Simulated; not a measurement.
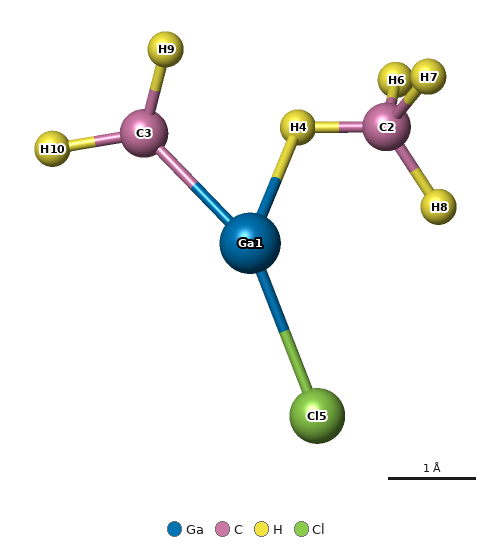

Figure 1. The starting structure (ball-and-stick view, seen at a tilt; atoms are numbered from 1 in the order of the input). Sticks mark near contacts. Bond lengths as drawn: Cl–Ga 2.15 Å, C–Ga 1.86 Å, C–H 1.03 to 1.11 Å and Ga–H 1.91 Å.

# Geometry relaxation of C₂H₆ClGa (part 1 of 2)

System: C₂H₆ClGa.
Method: RKS PBE0-D4/def2-TZVP.

The geometry is a transition state displaced along its imaginary mode. The reaction was set up to form C2–H4 and to break Ga1–C2 and C3–H4 (atoms counted from 1 in the order of the input); sticks are drawn by distance alone. Figures and captions count atoms from 1; the log counts them from 0 in places.

### Log
```
Functional definition: PBE0
  name "PBE0"
  cite "Adamo & Barone, J. Chem. Phys. 110, 6158 (1999) doi:10.1063/1.478522"
  cite "Perdew, Burke & Ernzerhof, Phys. Rev. Lett. 77, 3865 (1996) doi:10.1103/PhysRevLett.77.3865"
  parent pbe
  parameter a = 0.25
  parameter kappa = 0.804
  parameter beta = 0.06672455060314922
  exchange = (1 - a)*pbe_x(kappa = kappa, mu = beta*pi^2/3) + a*exact_x
  correlation = pbe_c(beta = beta)
1305 factors; their error is unknown
mean field evaluation 1: about -67043.6382 eV, gradient 7.9e1 eV
mean field evaluation 2: about -67009.8171 eV, gradient 1.2e2 eV
mean field evaluation 4: about -67057.8564 eV, gradient 1.3e1 eV
mean field evaluation 8: about -67058.2513 eV, gradient 1.9e-1 eV
mean field evaluation 16: about -67058.4665 eV, gradient 2.8e-3 eV
mean field -67058.46653707 eV, -2464.3531913762 hartree, gradient 6.1e-5 eV, S^2 0.000000; 0 other end points of the search recorded, 0 dependent functions left out
the calculation of the forces begins
reference -67058.46656758 eV, -2464.3531924976 hartree; 33, 33 occupied and 150, 150 virtual orbitals, 1305 factors
relax step   1: F+E_penalty+E_count = -67058.64589920 eV  Δ(F+E_penalty+E_count) = +0.000e0 eV  max|allowed force component| = 3.614e0 eV/Å  Δτ_max = 0.0000 Å  (30 SCF iters, accepted)
these checks for a lower state are left out or cut short: starts, cluster_reference, orbital_swaps, neighbouring_geometries, increment
1305 factors; their error is unknown
mean field -67058.94079997 eV, -2464.3706202163 hartree, gradient 9.7e-6 eV, S^2 0.000000; 0 other end points of the search recorded, 0 dependent functions left out
[... from here on the field's lines of each further geometry are left out, up to the last ...]
relax step   2: F+E_penalty+E_count = -67059.11754307 eV  Δ(F+E_penalty+E_count) = -4.716e-1 eV  max|allowed force component| = 1.102e0 eV/Å  Δτ_max = 0.1949 Å  (33 SCF iters, accepted)
relax step   3: F+E_penalty+E_count = -67059.33956057 eV  Δ(F+E_penalty+E_count) = -2.220e-1 eV  max|allowed force component| = 6.746e-1 eV/Å  Δτ_max = 0.2000 Å  (32 SCF iters, accepted)
relax step   4: F+E_penalty+E_count = -67059.49206226 eV  Δ(F+E_penalty+E_count) = -1.525e-1 eV  max|allowed force component| = 7.578e-1 eV/Å  Δτ_max = 0.1948 Å  (32 SCF iters, accepted)
relax step   5: F+E_penalty+E_count = -67059.57876015 eV  Δ(F+E_penalty+E_count) = -8.670e-2 eV  max|allowed force component| = 2.828e-1 eV/Å  Δτ_max = 0.2000 Å  (32 SCF iters, accepted)
relax step   6: F+E_penalty+E_count = -67059.58951342 eV  Δ(F+E_penalty+E_count) = -1.075e-2 eV  max|allowed force component| = 1.073e-1 eV/Å  Δτ_max = 0.0734 Å  (32 SCF iters, accepted)
relax step   7: F+E_penalty+E_count = -67059.60343812 eV  Δ(F+E_penalty+E_count) = -1.392e-2 eV  max|allowed force component| = 2.867e-1 eV/Å  Δτ_max = 0.1734 Å  (32 SCF iters, accepted)
relax step   8: F+E_penalty+E_count = -67059.60945412 eV  Δ(F+E_penalty+E_count) = -6.016e-3 eV  max|allowed force component| = 1.493e-1 eV/Å  Δτ_max = 0.0802 Å  (32 SCF iters, accepted)
relax step   9: F+E_penalty+E_count = -67059.60958459 eV  Δ(F+E_penalty+E_count) = -1.305e-4 eV  max|allowed force component| = 1.045e-1 eV/Å  Δτ_max = 0.0476 Å  (33 SCF iters, accepted)
relax step  10: F+E_penalty+E_count = -67059.61191184 eV  Δ(F+E_penalty+E_count) = -2.327e-3 eV  max|allowed force component| = 5.045e-2 eV/Å  Δτ_max = 0.0313 Å  (33 SCF iters, accepted)
relax step  11: F+E_penalty+E_count = -67059.61234356 eV  Δ(F+E_penalty+E_count) = -4.317e-4 eV  max|allowed force component| = 2.456e-2 eV/Å  Δτ_max = 0.0304 Å  (34 SCF iters, accepted)
relax step  12: F+E_penalty+E_count = -67059.61250851 eV  Δ(F+E_penalty+E_count) = -1.649e-4 eV  max|allowed force component| = 1.743e-2 eV/Å  Δτ_max = 0.0290 Å  (33 SCF iters, accepted)
relax step  13: F+E_penalty+E_count = -67059.61257286 eV  Δ(F+E_penalty+E_count) = -6.435e-5 eV  max|allowed force component| = 1.521e-2 eV/Å  Δτ_max = 0.0188 Å  (34 SCF iters, accepted)
relax step  14: F+E_penalty+E_count = -67059.61264962 eV  Δ(F+E_penalty+E_count) = -7.676e-5 eV  max|allowed force component| = 2.687e-2 eV/Å  Δτ_max = 0.0361 Å  (33 SCF iters, accepted)
relax step  15: F+E_penalty+E_count = -67059.61268382 eV  Δ(F+E_penalty+E_count) = -3.420e-5 eV  max|allowed force component| = 1.865e-2 eV/Å  Δτ_max = 0.0109 Å  (35 SCF iters, accepted)
relax step  16: F+E_penalty+E_count = -67059.61271221 eV  Δ(F+E_penalty+E_count) = -2.840e-5 eV  max|allowed force component| = 2.685e-3 eV/Å  Δτ_max = 0.0150 Å  (34 SCF iters, accepted)
the calculation of the forces begins
reference -67059.44854457 eV, -2464.3892794861 hartree; 33, 33 occupied and 150, 150 virtual orbitals, 1305 factors
relax step  17: F+E_penalty+E_count = -67059.61271472 eV  Δ(F+E_penalty+E_count) = -2.502e-6 eV  max|allowed force component| = 1.444e-3 eV/Å  Δτ_max = 0.0080 Å  (35 SCF iters, accepted)
```

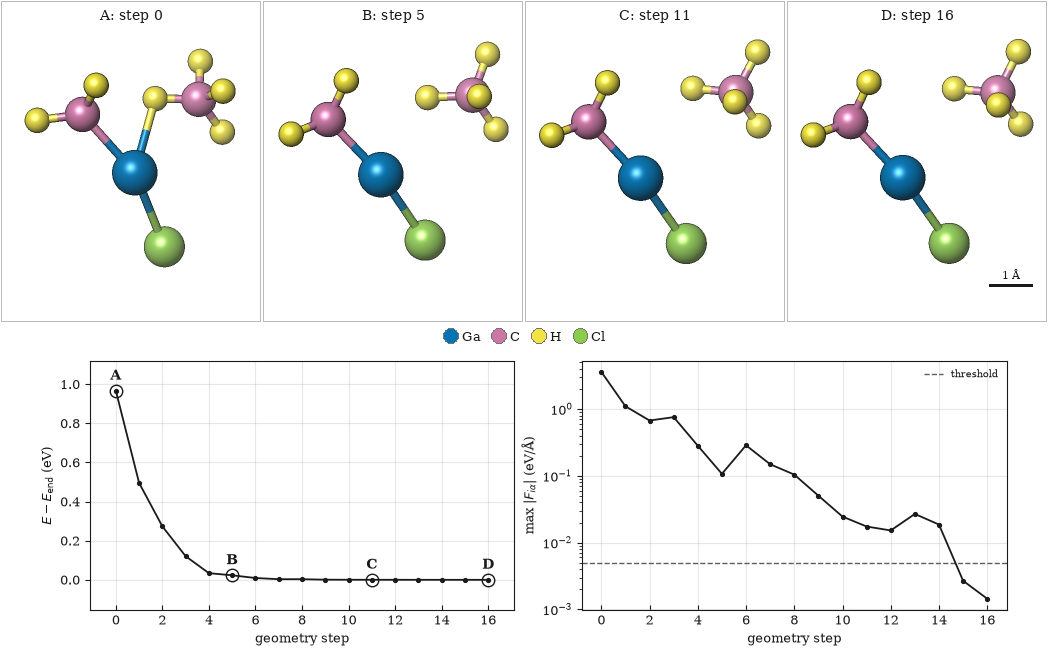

Figure 2. Frames of the relaxation (ball-and-stick view, seen at a tilt) above the curves, on which the letters mark them (the first geometry is step 0 here and step 1 in the log).

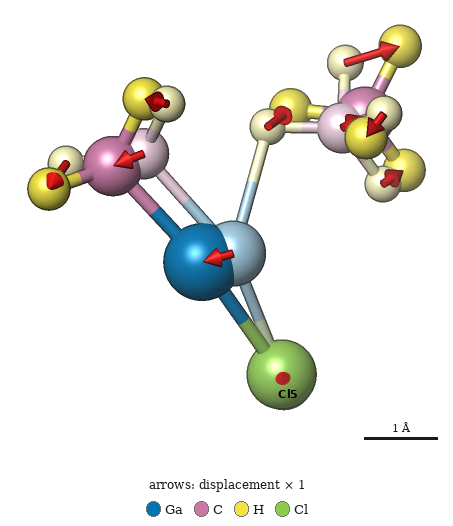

Figure 3. Start (faint) and end (solid) with the displacements as red arrows, at true length (ball-and-stick view, seen at a tilt). The two geometries are laid on each other by the best rigid fit. Over 16 geometry steps the energy falls by 0.967 eV. The largest force component goes from 3.6 to 0.0014 eV/Å. H6 moves most after the best rigid fit: 0.85 Å. Largest moves by element: H 0.85 Å, C 0.47 Å, Ga 0.45 Å, Cl 0.22 Å. Among the contacts that change: Ga1–H4 1.913 → 2.760 Å, C2–H4 1.028 → 1.093 Å, Ga1–Cl5 2.151 → 2.112 Å, Ga1–C3 1.856 → 1.818 Å. Among the angles that change: H4–C2–H6 92.4° → 108.1°, H4–C2–H8 121.8° → 110.0°, Ga1–C3–H10 124.0° → 112.7°. (Atoms are counted from 1 in the order of the input.)

```
1305 factors; their error is unknown
mean field -67059.44851259 eV, -2464.3892783110 hartree, gradient 2.5e-5 eV, S^2 0.000000; 1 other end points of the search recorded, 0 dependent functions left out
the calculation of the forces begins
reference -67059.44854457 eV, -2464.3892794861 hartree; 33, 33 occupied and 150, 150 virtual orbitals, 1305 factors
Total energy: -67059.61274669 eV, -2464.3953138028 hartree
Atom 0 at    -0.903473     0.242650    -1.298454 Å, force    -0.001444     0.000531    -0.000321 eV/Å
Atom 1 at     1.069023     0.597015     1.138602 Å, force    -0.001319    -0.000414     0.001253 eV/Å
Atom 2 at    -1.234627    -1.497550    -0.891711 Å, force     0.000508    -0.000070     0.000744 eV/Å
Atom 3 at     0.135576     0.039943     1.250576 Å, force     0.000191     0.000301    -0.000502 eV/Å
Atom 4 at    -1.155336     2.339923    -1.306351 Å, force     0.000637     0.000435     0.000071 eV/Å
Atom 5 at     1.760489     0.258959     1.910065 Å, force     0.000409     0.000312    -0.000327 eV/Å
Atom 6 at     1.526476     0.403495     0.165123 Å, force     0.000478     0.000052    -0.000585 eV/Å
Atom 7 at     0.882174     1.663752     1.250208 Å, force     0.000188    -0.000284    -0.000154 eV/Å
Atom 8 at    -0.351858    -2.014736    -0.514626 Å, force    -0.000205    -0.000784     0.000226 eV/Å
Atom 9 at    -1.728544    -2.033650    -1.703232 Å, force     0.000556    -0.000080    -0.000406 eV/Å
Dipole moment:     0.244902     0.090169    -0.046525 e Å
```

### Trajectory as extended XYZ (Å, eV, eV/Å), 17 frames, from step=1 to step=17
```
10
Properties=species:S:1:pos:R:3:forces:R:3 step=1 energy=-67058.64590
Ga   -0.5846    0.4669   -1.0595   -0.8110  -0.1046  -0.6215
C     0.8905    0.4228    0.8157    3.6140   3.1217   1.7652
C    -0.9162   -1.3036   -0.6136    0.1123  -0.2236  -0.0574
H     0.1317   -0.2272    0.5724   -2.1525  -1.8396  -0.9791
Cl   -1.2654    2.5035   -1.1783    0.1520  -0.1542   0.1111
H     0.9316    0.0608    1.8452    0.4143   0.2034   0.2967
H     1.8825    0.2895    0.3590   -0.4538  -0.2804   0.0499
H     0.7189    1.5187    0.9033   -0.2839  -0.7098  -0.1492
H     0.0145   -1.8896   -0.7396   -0.4080   0.1487   0.2247
H    -1.8037   -1.8421   -0.9046   -0.1834  -0.1616  -0.6405
10
Properties=species:S:1:pos:R:3:forces:R:3 step=2 energy=-67059.11754
Ga   -0.6537    0.4303   -1.0745   -0.6845  -0.1534  -0.4078
C     0.9557    0.4634    0.8644    1.1016   0.8144   0.9750
C    -0.9987   -1.3381   -0.6417    0.0095  -0.1950  -0.1806
H     0.1582   -0.2241    0.5945   -0.3848  -0.2833  -0.2725
Cl   -1.2638    2.4844   -1.1586    0.1451  -0.1593   0.0792
H     1.0296    0.1235    1.9032    0.3196   0.2242   0.0808
H     1.9152    0.3065    0.3681   -0.1849  -0.1485  -0.0231
H     0.7329    1.5385    0.9021   -0.1725  -0.3229  -0.1098
H    -0.0449   -1.8962   -0.6651   -0.4099   0.0685   0.1146
H    -1.8306   -1.8884   -1.0920    0.2608   0.1554  -0.2559
10
Properties=species:S:1:pos:R:3:forces:R:3 step=3 energy=-67059.33956
Ga   -0.7149    0.3559   -1.0827   -0.4239   0.2338  -0.4259
C     0.9762    0.5129    0.9202    0.6176   0.3201   0.6746
C    -1.0341   -1.3937   -0.6864   -0.0808  -0.5369  -0.2124
H     0.0772   -0.0877    0.7162    0.0706  -0.0297   0.0062
Cl   -1.2281    2.4218   -1.1202    0.0644  -0.0239   0.0235
H     1.1675    0.1968    1.9543    0.2106   0.0941  -0.1491
H     1.8486    0.2655    0.3018   -0.3259  -0.0443   0.1056
H     0.8142    1.5951    0.9405   -0.0885  -0.2105  -0.1147
H    -0.0935   -1.9633   -0.6800   -0.2299   0.0658   0.1730
H    -1.8131   -1.9036   -1.2637    0.1857   0.1315  -0.0810
10
Properties=species:S:1:pos:R:3:forces:R:3 step=4 energy=-67059.49206
Ga   -0.8116    0.3254   -1.1272   -0.1641   0.2546  -0.2381
C     1.0169    0.5381    0.9806    0.3304  -0.2524   0.2717
C    -1.0968   -1.4248   -0.7483   -0.0237  -0.7578  -0.2876
H     0.0683   -0.0168    0.8210    0.3885   0.1601   0.0985
Cl   -1.2371    2.4054   -1.1336    0.0367  -0.0583   0.0018
H     1.3190    0.2281    1.9958    0.0235   0.1125  -0.3935
H     1.8101    0.2513    0.2606   -0.5054   0.1292   0.3849
H     0.8634    1.6179    0.9829   -0.0034  -0.0783  -0.0733
H    -0.1557   -1.9815   -0.5808   -0.4507   0.2444  -0.0258
H    -1.7765   -1.9432   -1.4508    0.3681   0.2460   0.2615
10
Properties=species:S:1:pos:R:3:forces:R:3 step=5 energy=-67059.57876
Ga   -0.8810    0.2607   -1.1451   -0.0856  -0.2665  -0.1507
C     1.0643    0.6018    1.0548    0.2828  -0.0112   0.1165
C    -1.1884   -1.5132   -0.8449    0.0368   0.2148   0.0305
H     0.0817    0.1256    0.9577   -0.0023  -0.0212   0.0973
Cl   -1.2218    2.3438   -1.1507   -0.0131   0.0814   0.0189
H     1.4784    0.2471    2.0055   -0.0532   0.0384  -0.1719
H     1.7384    0.2989    0.2450   -0.1421   0.0616   0.1225
H     0.9686    1.6876    1.0840   -0.0288  -0.0879  -0.0438
H    -0.2883   -2.0576   -0.5635    0.0144  -0.0114   0.0381
H    -1.7520   -1.9949   -1.6425   -0.0088   0.0020  -0.0575
```

Time and hardware: a run of the PBE0-D4/def2-TZVP calculation behind this (10 atoms in its input) needed 52 s of wall time on 4 threads of Arm Neoverse V2. Command: `dft run in.yaml --threads 4 --pin off --events-out ev --progress --plain --max-ram 9574MiB`. The host was shared, and the program was a development build.
